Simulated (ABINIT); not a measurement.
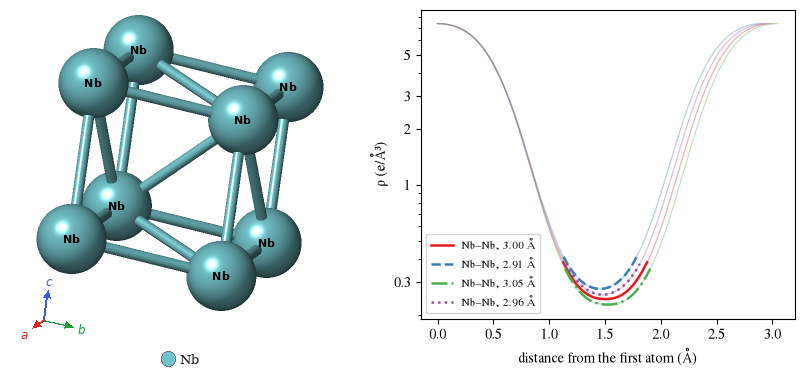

Figure. Nb. Valence charge density (pseudo) along straight lines between neighbouring atoms. Thin, pale parts lie inside the atomic spheres. The structure is drawn too.

Space group P-1.

Theory: ABINIT Kohn-Sham DFT of a periodic cell, RPBE, DFT+U, JTH PAW PBE v2.0 in ABINIT.

In a PAW calculation such maps are meaningful between the atoms, not at the nuclei.

```
Nb
1.0
     2.09036    0.00033   -2.02869
     0.03559    2.12001    2.06395
     0.05972   -2.14481    2.08874
Nb
1
Direct
  0.99894 0.99875 0.00035
```

Q: What can be read from the curves?

A: Nb–Nb (3.00 Å): the density is about 0.24 e/Å³ at the midpoint.
Nb–Nb (2.91 Å): ρ at the midpoint is about 0.28 e/Å³.
Nb–Nb (3.05 Å): the density is about 0.23 e/Å³ at the midpoint.
Nb–Nb (2.96 Å): ρ is about 0.26 e/Å³ halfway.

Run time: the RPBE+U single point behind this needed 3 min (wall time) on one thread of Intel Xeon 6975P-C (Granite Rapids). The command was `abinit run.abi > log 2>&1`. The host was shared with other jobs.
